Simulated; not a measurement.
# Structure of V₂PO₅

V₂PO₅ in the monoclinic space group C2/c, with a = 7.624 Å, b = 7.624 Å, c = 7.255 Å and β = 121.7°. Cell and atoms were relaxed with r²SCAN.

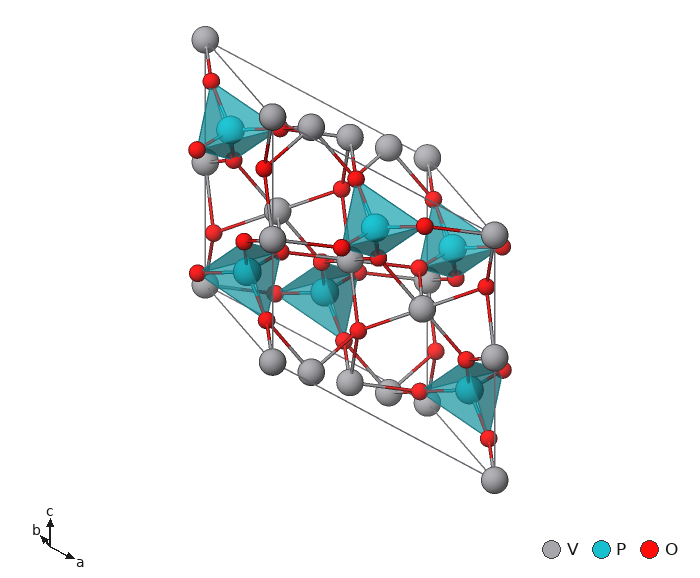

The P atoms sit inside the shaded polyhedra. Thin lines mark the conventional cell. Atoms beyond the cell are drawn where they complete the neighbours of those inside.

Each V has six O neighbours, 2.05–2.08 Å away, at the corners of a distorted octahedron. Each P has four O neighbours, 1.53 Å away, at the corners of a tetrahedron. The VO₆ octahedra share faces and corners with one another. No two PO₄ tetrahedra have an atom in common. Taken together, the bonds run through the whole crystal in three dimensions.

With 4 formula units in a cell of 358.9 Å³ the density is 3.94 g/cm³. Whether V₂PO₅ takes this structure at room conditions isn't tested here.

Cost of the run (cell relaxation, r2SCAN, spin-polarised, V2PO5, 16 atoms, k-mesh 8×8×6, cutoff 500 eV): 10 min of wall time on 4 threads of Arm Neoverse V2, shared host.
